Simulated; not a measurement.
# Direct or indirect: Li2O (Fm-3m)

```
O Li
1.0
     0.00000    2.30500    2.30500
     2.30500    0.00000    2.30500
     2.30500    2.30500    0.00000
O Li
1 2
Direct
  0.00000 0.00000 0.00000
  0.75000 0.75000 0.75000
  0.25000 0.25000 0.25000
```

Method: PBE, independent particles, without spin-orbit coupling, line width 0.2 eV (Gaussian). The band structure gives a fundamental gap of 5.00 eV. The spectrum of vertical transitions near the edge:

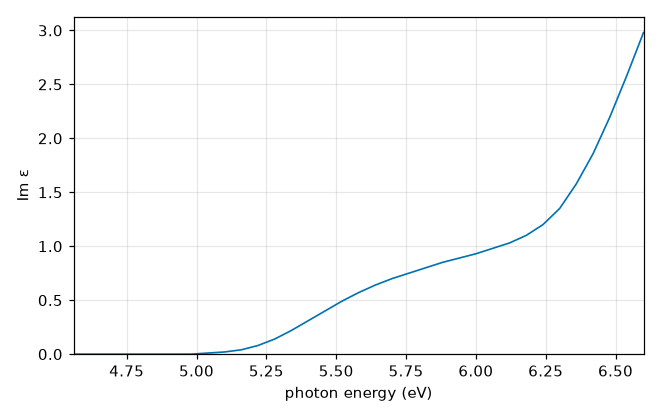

Task: Is the gap direct or indirect, and about where do vertical transitions set in?

Result: Indirect, by the band path, whose least direct gap is 5.31 eV. The curves fit this: they stay near zero above 5.00 eV and rise only from about 5.3 eV, though a forbidden direct transition would look alike. Lines are broadened by 0.2 eV, which spreads the edge, and phonons, which would give weak absorption from the fundamental gap up, are left out.

Run times and hardware (PBE, Li2O, 3 atoms, k-mesh 8×8×8, cutoff 420 eV), all on 4 threads of Intel Xeon Platinum 8559C (Emerald Rapids), shared host:

| run | dense mesh | wall time |
| --- | --- | --- |
| SCF and bands | – | 0.35 s |
| SCF and optical response | 12×12×12 | 1.7 s |

[Logs are printed without paths, hosts, clocks, repeated set-up lines and the standing remarks that a program may print on its own settings, such as how far it seeks lower states.]
